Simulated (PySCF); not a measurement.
**C4H9NO2: NMR shifts at several levels of theory**

How much do the NMR shifts of C4H9NO2 (`CC(C)(C)[N+](=O)[O-]`) depend on the level of theory, and what does each level cost?

The runs use PySCF 2.14.0, with density-fitted response routines of our own; the level of theory stands in each step. All values are computed, except where a source is named. Atoms count from 0, in the outputs and in this text.

**The experiment to reproduce.**

Pretsch, Buehlmann, Badertscher, Structure Determination of Organic Compounds, 4th ed. (2009) reports, for a solution: ¹³C shift of C1 against TMS 85.2 ppm; ¹³C shift of C0, C2, C3 against TMS 26.9 ppm; ¹H shift of H7, H8, H9, H10, H11 and 4 more against TMS 1.59 ppm.

How close the calculation comes is told below.

## (1) Starting geometry

16 atoms, charge 0, multiplicity 1; geometry from: GFN2-xTB. The atoms were then displaced at random by about 0.01 Å, so the start is not that level's minimum.

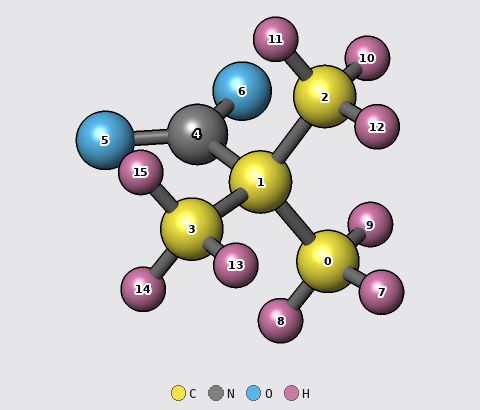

The starting geometry (carbon yellow, nitrogen grey, oxygen blue, hydrogen pink), atoms numbered.

## (2) Optimising the geometry at PBE0-D3(BJ)/def2-SVP

What the job is given:

```
{"job": {"xc": "PBE0", "basis": "def2-SVP", "d3": "d3bj", "grid": 1, "shake": 0.01, "kind": "geom"}, "charge": 0, "multiplicity": 1}
C     -0.805650    -0.664160    -1.076620
C     -0.035390     0.019770     0.039080
C      1.096310     0.859240    -0.531100
C      0.490780    -0.986260     1.060190
N     -0.970840     0.979890     0.697550
O     -1.210740     0.841720     1.877750
O     -1.420070     1.858570     0.013800
H     -0.161200    -1.282920    -1.666000
H     -1.641430    -1.230520    -0.654860
H     -1.246550     0.115510    -1.731180
H      0.718650     1.631050    -1.172960
H      1.682980     1.337500     0.286650
H      1.764940     0.237570    -1.097930
H      1.117420    -1.689370     0.593260
H     -0.381310    -1.551350     1.489750
H      0.983050    -0.478640     1.883350
```

Started as:

```console
> OMP_NUM_THREADS=1 python probes_run.py task.json out
```

The driver reads the jobs from task.json and runs them one after another.

Standard output:

```text
step   0  E = -362.29515534  max force = 0.049533
step   1  E = -362.30069000  max force = 0.007026
step   2  E = -362.30079558  max force = 0.004207
step   3  E = -362.30082188  max force = 0.003749
step   4  E = -362.30092304  max force = 0.001218
step   5  E = -362.30093065  max force = 0.001214
step   6  E = -362.30094161  max force = 0.000388
optimisation converged
```

Wall time 41 s (1 thread of Intel Xeon 6975P-C, shared host); peak memory 0.6 GiB.

Step by step:

```csv
step,energy from step 0 (eV),largest force component (eV/Å)
0,0.0000,2.5471
1,-0.1506,0.3613
2,-0.1535,0.2163
3,-0.1542,0.1928
4,-0.1569,0.0626
5,-0.1572,0.0624
6,-0.1575,0.0200
```

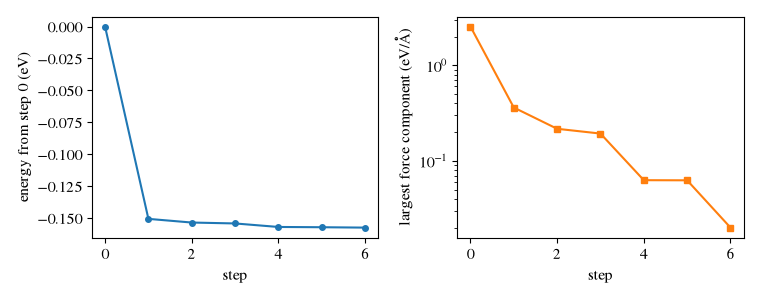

Energy and force, step by step.

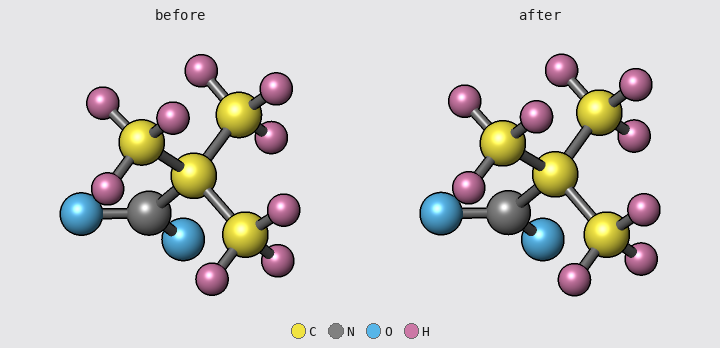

The geometry before (left) and after (right).

Distances of close pairs at the start and the end, largest changes first:

```csv
bond,before (Å),after (Å),change (Å)
C3–H13,1.051,1.100,+0.049
C1–N4,1.493,1.537,+0.043
C0–H7,1.070,1.100,+0.029
C3–H14,1.124,1.098,-0.027
C2–H10,1.073,1.098,+0.025
C2–H12,1.075,1.100,+0.025
C2–H11,1.114,1.100,-0.014
C3–H15,1.085,1.098,+0.013
```

The next job starts from the end point, and lists it.

```csv
at the end point,value
point group (found at 0.08 Å tolerance),Cs
"rotational constants (GHz, main isotopes)","3.409, 2.536, 2.140"
dipole moment (D),3.64
```

## (3) Nuclear shieldings: B3LYP/pcSseg-1

What the job is given:

```
{"job": {"kind": "nmr", "xc": "B3LYP", "basis": "pcSseg-1", "pop": false}, "charge": 0, "multiplicity": 1}
C     -0.806582    -0.900445    -1.160811
C     -0.006146    -0.247145    -0.039761
C      1.136026     0.599307    -0.589581
C      0.477749    -1.261101     0.978664
N     -0.967424     0.732003     0.651968
O     -1.205360     0.571913     1.824517
O     -1.427255     1.612032    -0.038291
H     -0.152626    -1.578544    -1.727833
H     -1.643794    -1.489067    -0.756627
H     -1.206620    -0.139264    -1.843646
H      0.753677     1.366521    -1.275619
H      1.687420     1.094271     0.223885
H      1.837951    -0.047930    -1.135001
H      1.151989    -1.971134     0.477469
H     -0.359446    -1.821376     1.415304
H      1.026234    -0.776541     1.797452
```

Method: GIAO B3LYP/pcSseg-1 NMR shielding, non-relativistic, gas phase.

Standard output:

```text
coarse grid: 13160 points
cycle   1  E = -362.5835683814  dE =  1.104e+00  |g| = 1.226e+00  |ddm| = 3.470e+00
cycle   2  E = -361.9651191123  dE =  6.184e-01  |g| = 2.327e+00  |ddm| = 2.019e+00
cycle   3  E = -362.8495521557  dE = -8.844e-01  |g| = 1.613e-01  |ddm| = 1.373e+00
cycle   4  E = -362.8535413275  dE = -3.989e-03  |g| = 1.036e-01  |ddm| = 2.068e-01
cycle   5  E = -362.8557173733  dE = -2.176e-03  |g| = 3.945e-02  |ddm| = 9.748e-02
cycle   6  E = -362.8559747844  dE = -2.574e-04  |g| = 1.390e-02  |ddm| = 3.268e-02
cycle   7  E = -362.8560099127  dE = -3.513e-05  |g| = 3.038e-03  |ddm| = 1.090e-02
cycle   8  E = -362.8560117600  dE = -1.847e-06  |g| = 4.642e-04  |ddm| = 2.806e-03
final grid: 126592 points
cycle   9  E = -362.9327427989  dE = -3.114e-05  |g| = 7.647e-03  |ddm| = 2.646e-02
cycle  10  E = -362.9327245746  dE =  1.822e-05  |g| = 1.230e-02  |ddm| = 1.422e-02
cycle  11  E = -362.9327551177  dE = -3.054e-05  |g| = 1.825e-03  |ddm| = 9.222e-03
cycle  12  E = -362.9327557176  dE = -6.000e-07  |g| = 3.210e-04  |ddm| = 1.129e-03
cycle  13  E = -362.9327557180  dE = -3.420e-10  |g| = 3.308e-04  |ddm| = 4.362e-04
cycle  14  E = -362.9327557379  dE = -1.990e-08  |g| = 6.019e-05  |ddm| = 2.375e-04
cycle  15  E = -362.9327557386  dE = -6.927e-10  |g| = 1.508e-05  |ddm| = 5.255e-05
converged SCF energy = -362.9327557386

GIAO shielding tensors (ppm)
atom      isotropic    diamagn.    paramagn.     s11        s22        s33       span
  0 C      148.045     245.928     -97.883    127.993    136.975    179.167     51.174
  1 C       94.341     247.045    -152.704     64.612     68.663    149.747     85.135
  2 C      148.096     246.398     -98.303    128.333    136.947    179.008     50.675
  3 C      151.436     246.381     -94.944    140.077    140.855    173.377     33.299
  4 N     -175.077     314.969    -490.046   -286.362   -279.294     40.425    326.786
  5 O     -340.589     399.285    -739.874   -759.480   -443.694    181.408    940.888
  6 O     -309.238     400.703    -709.941   -674.354   -452.837    199.477    873.831
  7 H       30.326      29.992       0.334     27.462     28.240     35.276      7.814
  8 H       30.023      29.752       0.271     26.195     28.337     35.537      9.343
  9 H       29.286      29.815      -0.529     25.543     28.111     34.206      8.664
 10 H       29.262      30.123      -0.861     25.530     28.069     34.187      8.657
 11 H       30.038      30.239      -0.201     26.217     28.330     35.567      9.350
 12 H       30.326      30.382      -0.056     27.437     28.269     35.271      7.833
 13 H       30.437      30.101       0.337     27.021     28.889     35.401      8.380
 14 H       29.591      30.026      -0.435     26.523     27.282     34.969      8.446
 15 H       29.667      30.172      -0.506     26.483     27.469     35.048      8.566
```

Wall time 12 s (1 thread of Intel Xeon 6975P-C, shared host); peak memory 0.99 GiB.

The references, computed at this level on geometries of the same kind, shield at (ppm): ¹H TMS 31.38, ¹³C TMS 179.2, ¹⁵N NH3 263.5, ¹⁷O H2O 334.0. Their shielding less the atom's gives the shift. The references are single molecules in the gas phase, so shifts against H2O, NH3, PH3, H3PO4 or CFCl3 are not on the usual liquid scales and can be off by tens of ppm. Atoms listed in one row are averaged.

```csv
atoms,environment,σ (ppm),δ (ppm),measured
C1,fully substituted sp3 carbon bonded to N,94.3,84.9,85.2
"C0, C2, C3",methyl carbon,149.2,30.0,26.9
"H7, H8, H9, H10, H11 and 4 more",hydrogen on a methyl carbon,29.88,1.50,1.59
N4,nitro nitrogen,-175.1,438.6,–
"O5, O6",oxygen bonded to N,-324.9,659.0,–
```

Sources of the measured values: solution, not stated per compound (mostly CDCl3 or CCl4); Pretsch, Buehlmann, Badertscher, Structure Determination of Organic Compounds, 4th ed. (2009), against TMS.

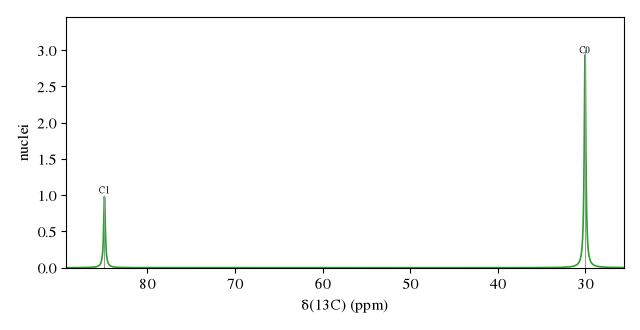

¹³C lines at the computed shifts, without couplings. Lines are broadened to a width of 0.22 ppm (Lorentzian).

## (4) Shielding tensors: LDA/pcSseg-1

Settings changed since step 3:

```diff
@@ -1,2 +1,2 @@
-{"job": {"kind": "nmr", "xc": "B3LYP", "basis": "pcSseg-1", "pop": false}, "charge": 0, "multiplicity": 1}
+{"job": {"kind": "nmr", "xc": "LDA", "basis": "pcSseg-1", "pop": false}, "charge": 0, "multiplicity": 1}
 C     -0.806582    -0.900445    -1.160811
```

With the program's defaults for keys left out, this is: GIAO LDA/pcSseg-1 NMR shielding, non-relativistic, gas phase.

Standard output:

```text
coarse grid: 13160 points
cycle   1  E = -359.5680884280  dE =  9.852e-01  |g| = 1.282e+00  |ddm| = 3.525e+00
cycle   2  E = -358.5230928753  dE =  1.045e+00  |g| = 2.806e+00  |ddm| = 2.643e+00
cycle   3  E = -359.8579457663  dE = -1.335e+00  |g| = 2.808e-01  |ddm| = 1.902e+00
cycle   4  E = -359.8673513911  dE = -9.406e-03  |g| = 2.168e-01  |ddm| = 3.805e-01
cycle   5  E = -359.8717627987  dE = -4.411e-03  |g| = 1.710e-01  |ddm| = 2.374e-01
cycle   6  E = -359.8773517091  dE = -5.589e-03  |g| = 2.508e-02  |ddm| = 1.251e-01
cycle   7  E = -359.8774761439  dE = -1.244e-04  |g| = 5.593e-03  |ddm| = 2.695e-02
cycle   8  E = -359.8774828027  dE = -6.659e-06  |g| = 1.095e-03  |ddm| = 6.095e-03
final grid: 126592 points
cycle   9  E = -359.9713399416  dE = -5.119e-05  |g| = 5.468e-03  |ddm| = 3.619e-02
cycle  10  E = -359.9713241053  dE =  1.584e-05  |g| = 9.869e-03  |ddm| = 1.135e-02
cycle  11  E = -359.9713432263  dE = -1.912e-05  |g| = 4.573e-03  |ddm| = 9.218e-03
cycle  12  E = -359.9713472247  dE = -3.998e-06  |g| = 6.000e-04  |ddm| = 3.323e-03
cycle  13  E = -359.9713472841  dE = -5.945e-08  |g| = 3.090e-04  |ddm| = 7.983e-04
cycle  14  E = -359.9713473009  dE = -1.676e-08  |g| = 7.845e-05  |ddm| = 2.358e-04
cycle  15  E = -359.9713473018  dE = -9.486e-10  |g| = 2.893e-05  |ddm| = 5.947e-05
converged SCF energy = -359.9713473018

GIAO shielding tensors (ppm)
atom      isotropic    diamagn.    paramagn.     s11        s22        s33       span
  0 C      148.072     247.203     -99.131    125.184    136.258    182.775     57.591
  1 C       93.981     248.213    -154.231     62.392     69.124    150.428     88.036
  2 C      148.132     247.640     -99.508    125.529    136.253    182.613     57.083
  3 C      152.144     247.846     -95.702    139.742    140.342    176.348     36.605
  4 N     -152.594     315.030    -467.624   -247.251   -240.300     29.769    277.020
  5 O     -327.981     398.492    -726.473   -745.919   -416.339    178.315    924.234
  6 O     -294.104     400.131    -694.235   -655.912   -426.228    199.829    855.740
  7 H       29.725      29.539       0.186     26.785     27.620     34.772      7.987
  8 H       29.398      29.311       0.087     25.524     27.627     35.041      9.517
  9 H       28.748      29.331      -0.584     24.981     27.510     33.752      8.770
 10 H       28.726      29.608      -0.882     24.971     27.472     33.735      8.764
 11 H       29.414      29.692      -0.277     25.546     27.623     35.074      9.528
 12 H       29.724      29.900      -0.176     26.756     27.650     34.767      8.011
 13 H       29.830      29.663       0.167     26.302     28.260     34.928      8.625
 14 H       29.105      29.665      -0.560     25.942     26.733     34.639      8.697
 15 H       29.176      29.730      -0.554     25.894     26.916     34.717      8.823
```

Run time: 15 s. Hardware: 1 thread of Intel Xeon 6975P-C, shared host; peak memory 0.95 GiB.

This run: δ C1 86.7, C0 31.3, N4 424.5, O5 653.8, H7 1.51 ppm (means over like atoms).

## (5) Shielding tensors: PBE0/STO-3G

Settings changed since step 4:

```diff
@@ -1,2 +1,2 @@
-{"job": {"kind": "nmr", "xc": "LDA", "basis": "pcSseg-1", "pop": false}, "charge": 0, "multiplicity": 1}
+{"job": {"kind": "nmr", "xc": "PBE0", "basis": "STO-3G", "pop": true}, "charge": 0, "multiplicity": 1}
 C     -0.806582    -0.900445    -1.160811
```

Method: GIAO PBE0/STO-3G NMR shielding, non-relativistic, gas phase.

Standard output:

```text
coarse grid: 13160 points
cycle   1  E = -357.6621740166  dE =  1.348e+00  |g| = 9.639e-01  |ddm| = 5.082e+00
cycle   2  E = -357.4191709641  dE =  2.430e-01  |g| = 1.374e+00  |ddm| = 2.763e+00
cycle   3  E = -357.9150676035  dE = -4.959e-01  |g| = 1.230e-01  |ddm| = 1.811e+00
cycle   4  E = -357.9174900766  dE = -2.422e-03  |g| = 8.524e-02  |ddm| = 2.578e-01
cycle   5  E = -357.9180270037  dE = -5.369e-04  |g| = 7.504e-02  |ddm| = 1.871e-01
cycle   6  E = -357.9197787876  dE = -1.752e-03  |g| = 3.397e-03  |ddm| = 9.463e-02
cycle   7  E = -357.9197816291  dE = -2.842e-06  |g| = 9.599e-04  |ddm| = 4.097e-03
final grid: 126592 points
cycle   8  E = -357.8819005836  dE =  4.074e-06  |g| = 9.220e-03  |ddm| = 2.155e-02
cycle   9  E = -357.8818810657  dE =  1.952e-05  |g| = 1.274e-02  |ddm| = 2.548e-02
cycle  10  E = -357.8819236659  dE = -4.260e-05  |g| = 6.240e-04  |ddm| = 1.460e-02
cycle  11  E = -357.8819237624  dE = -9.650e-08  |g| = 2.710e-04  |ddm| = 9.672e-04
cycle  12  E = -357.8819237847  dE = -2.224e-08  |g| = 4.629e-05  |ddm| = 3.824e-04
cycle  13  E = -357.8819237853  dE = -6.253e-10  |g| = 8.221e-06  |ddm| = 6.098e-05
converged SCF energy = -357.8819237853

GIAO shielding tensors (ppm)
atom      isotropic    diamagn.    paramagn.     s11        s22        s33       span
  0 C      207.923     245.261     -37.338    195.549    200.127    228.093     32.545
  1 C      169.002     244.875     -75.873    153.594    154.006    199.407     45.813
  2 C      207.974     245.877     -37.903    195.685    200.150    228.085     32.400
  3 C      210.615     245.105     -34.490    201.036    203.644    227.167     26.131
  4 N       92.846     318.329    -225.483     -4.152    113.091    169.598    173.750
  5 O     -242.042     385.630    -627.673   -719.725   -302.212    295.810   1015.535
  6 O     -234.162     386.004    -620.167   -702.106   -305.380    304.999   1007.104
  7 H       31.352      30.763       0.589     26.851     28.636     38.570     11.718
  8 H       31.431      30.626       0.804     26.040     29.043     39.210     13.169
  9 H       30.944      30.729       0.215     25.511     28.765     38.555     13.044
 10 H       30.913      31.075      -0.162     25.494     28.717     38.527     13.033
 11 H       31.439      31.215       0.223     26.064     29.018     39.235     13.171
 12 H       31.347      31.185       0.161     26.833     28.647     38.560     11.727
 13 H       31.372      30.754       0.618     26.508     29.022     38.587     12.080
 14 H       30.940      30.580       0.360     26.347     27.868     38.604     12.257
 15 H       30.985      30.778       0.207     26.311     28.017     38.626     12.315
```

It took 3 s on 1 thread of Intel Xeon 6975P-C, shared host; peak memory 0.45 GiB.

Key values: δ C1 65.7, C0 25.9, N4 201.9, O5 579.8, H7 1.41 ppm (means over like atoms).

## (6) Shielding tensors: PBE0/6-31G

Settings changed since step 5:

```diff
@@ -1,2 +1,2 @@
-{"job": {"kind": "nmr", "xc": "PBE0", "basis": "STO-3G", "pop": true}, "charge": 0, "multiplicity": 1}
+{"job": {"kind": "nmr", "xc": "PBE0", "basis": "6-31G", "pop": true}, "charge": 0, "multiplicity": 1}
 C     -0.806582    -0.900445    -1.160811
```

Level: GIAO PBE0/6-31G NMR shielding, non-relativistic, gas phase.

Standard output:

```text
coarse grid: 13160 points
cycle   1  E = -362.2036057685  dE =  1.285e+00  |g| = 1.162e+00  |ddm| = 3.837e+00
cycle   2  E = -361.6990452995  dE =  5.046e-01  |g| = 2.031e+00  |ddm| = 3.081e+00
cycle   3  E = -362.4804254823  dE = -7.814e-01  |g| = 1.175e-01  |ddm| = 2.028e+00
cycle   4  E = -362.4829898263  dE = -2.564e-03  |g| = 6.889e-02  |ddm| = 1.896e-01
cycle   5  E = -362.4839447530  dE = -9.549e-04  |g| = 3.243e-02  |ddm| = 9.627e-02
cycle   6  E = -362.4841443261  dE = -1.996e-04  |g| = 8.098e-03  |ddm| = 3.393e-02
cycle   7  E = -362.4841578014  dE = -1.348e-05  |g| = 1.478e-03  |ddm| = 8.576e-03
cycle   8  E = -362.4841582408  dE = -4.393e-07  |g| = 3.931e-04  |ddm| = 1.991e-03
final grid: 126592 points
cycle   9  E = -362.4251924821  dE = -8.751e-06  |g| = 1.156e-02  |ddm| = 2.438e-02
cycle  10  E = -362.4251485716  dE =  4.391e-05  |g| = 1.893e-02  |ddm| = 3.020e-02
cycle  11  E = -362.4252210023  dE = -7.243e-05  |g| = 1.831e-03  |ddm| = 1.924e-02
cycle  12  E = -362.4252217587  dE = -7.564e-07  |g| = 1.265e-04  |ddm| = 1.557e-03
cycle  13  E = -362.4252217588  dE = -6.355e-11  |g| = 1.364e-04  |ddm| = 2.769e-04
cycle  14  E = -362.4252217618  dE = -3.015e-09  |g| = 6.779e-05  |ddm| = 1.685e-04
cycle  15  E = -362.4252217628  dE = -9.474e-10  |g| = 8.563e-06  |ddm| = 7.054e-05
converged SCF energy = -362.4252217628

GIAO shielding tensors (ppm)
atom      isotropic    diamagn.    paramagn.     s11        s22        s33       span
  0 C      169.649     245.950     -76.301    151.456    159.440    198.052     46.596
  1 C      116.951     238.213    -121.262     88.572     89.555    172.727     84.155
  2 C      169.694     246.059     -76.365    151.764    159.397    197.920     46.155
  3 C      172.755     246.320     -73.565    162.290    163.721    192.254     29.964
  4 N     -147.480     318.534    -466.015   -266.531   -253.740     77.830    344.360
  5 O     -339.596     388.554    -728.149   -775.160   -447.800    204.173    979.333
  6 O     -306.759     391.056    -697.815   -682.679   -456.052    218.453    901.132
  7 H       31.279      29.684       1.594     28.074     29.212     36.551      8.477
  8 H       31.054      29.447       1.607     26.855     29.259     37.048     10.193
  9 H       30.314      28.896       1.418     26.290     29.057     35.594      9.303
 10 H       30.287      28.943       1.344     26.276     29.020     35.566      9.290
 11 H       31.070      29.315       1.754     26.876     29.251     37.082     10.206
 12 H       31.277      29.865       1.413     28.059     29.229     36.543      8.484
 13 H       31.407      29.894       1.513     27.886     29.723     36.611      8.725
 14 H       30.620      29.542       1.078     27.227     28.301     36.333      9.105
 15 H       30.689      29.322       1.367     27.185     28.480     36.401      9.217
```

Wall time 6.4 s (1 thread of Intel Xeon 6975P-C, shared host); peak memory 0.57 GiB.

Key values: δ C1 82.6, C0 28.8, N4 408.2, O5 641.7, H7 1.72 ppm (means over like atoms).

## (7) Nuclear shieldings: PBE0/6-31G*

Settings changed since step 6:

```diff
@@ -1,2 +1,2 @@
-{"job": {"kind": "nmr", "xc": "PBE0", "basis": "6-31G", "pop": true}, "charge": 0, "multiplicity": 1}
+{"job": {"kind": "nmr", "xc": "PBE0", "basis": "6-31G*", "pop": true}, "charge": 0, "multiplicity": 1}
 C     -0.806582    -0.900445    -1.160811
```

With the program's defaults for keys left out, this is: GIAO PBE0/6-31G* NMR shielding, non-relativistic, gas phase.

Standard output:

```text
coarse grid: 13160 points
cycle   1  E = -362.3561794281  dE =  1.130e+00  |g| = 1.157e+00  |ddm| = 3.719e+00
cycle   2  E = -361.8749556141  dE =  4.812e-01  |g| = 2.055e+00  |ddm| = 1.935e+00
cycle   3  E = -362.6044625852  dE = -7.295e-01  |g| = 1.294e-01  |ddm| = 1.307e+00
cycle   4  E = -362.6076726694  dE = -3.210e-03  |g| = 6.892e-02  |ddm| = 1.864e-01
cycle   5  E = -362.6087418350  dE = -1.069e-03  |g| = 1.909e-02  |ddm| = 7.506e-02
cycle   6  E = -362.6088005919  dE = -5.876e-05  |g| = 9.632e-03  |ddm| = 2.084e-02
cycle   7  E = -362.6088179670  dE = -1.738e-05  |g| = 2.316e-03  |ddm| = 8.656e-03
cycle   8  E = -362.6088190574  dE = -1.090e-06  |g| = 3.976e-04  |ddm| = 2.264e-03
final grid: 126592 points
cycle   9  E = -362.5487408199  dE = -1.621e-05  |g| = 1.255e-02  |ddm| = 2.627e-02
cycle  10  E = -362.5486895680  dE =  5.125e-05  |g| = 2.086e-02  |ddm| = 2.578e-02
cycle  11  E = -362.5487734933  dE = -8.393e-05  |g| = 2.061e-03  |ddm| = 1.561e-02
cycle  12  E = -362.5487744154  dE = -9.221e-07  |g| = 2.057e-04  |ddm| = 1.531e-03
cycle  13  E = -362.5487744208  dE = -5.370e-09  |g| = 1.313e-04  |ddm| = 2.841e-04
cycle  14  E = -362.5487744234  dE = -2.656e-09  |g| = 7.239e-05  |ddm| = 1.497e-04
cycle  15  E = -362.5487744244  dE = -9.757e-10  |g| = 1.932e-05  |ddm| = 6.709e-05
converged SCF energy = -362.5487744244

GIAO shielding tensors (ppm)
atom      isotropic    diamagn.    paramagn.     s11        s22        s33       span
  0 C      166.046     248.626     -82.580    148.893    157.165    192.080     43.188
  1 C      116.591     238.682    -122.091     88.929     93.685    167.159     78.230
  2 C      166.073     249.022     -82.949    149.138    157.139    191.943     42.805
  3 C      168.736     249.210     -80.474    159.280    160.044    186.885     27.604
  4 N     -127.214     310.889    -438.103   -230.301   -222.507     71.166    301.467
  5 O     -267.488     395.915    -663.403   -647.944   -363.902    209.381    857.325
  6 O     -238.133     397.878    -636.010   -567.840   -372.320    225.761    793.601
  7 H       30.887      30.058       0.828     27.981     28.992     35.686      7.704
  8 H       30.638      29.694       0.943     26.702     29.157     36.054      9.352
  9 H       29.968      29.625       0.344     26.133     28.810     34.961      8.828
 10 H       29.944      29.887       0.057     26.119     28.770     34.942      8.822
 11 H       30.650      30.017       0.633     26.724     29.146     36.081      9.356
 12 H       30.886      30.361       0.525     27.958     29.020     35.681      7.723
 13 H       31.034      30.331       0.703     27.599     29.681     35.824      8.225
 14 H       30.216      30.078       0.138     27.092     28.045     35.510      8.418
 15 H       30.283      30.117       0.166     27.044     28.236     35.570      8.527
```

Wall time 9 s (1 thread of Intel Xeon 6975P-C, shared host); peak memory 0.73 GiB.

This run: δ C1 77.5, C0 27.2, N4 386.6, O5 577.0, H7 1.46 ppm (means over like atoms).

(Part 1 of 2 ends here.)
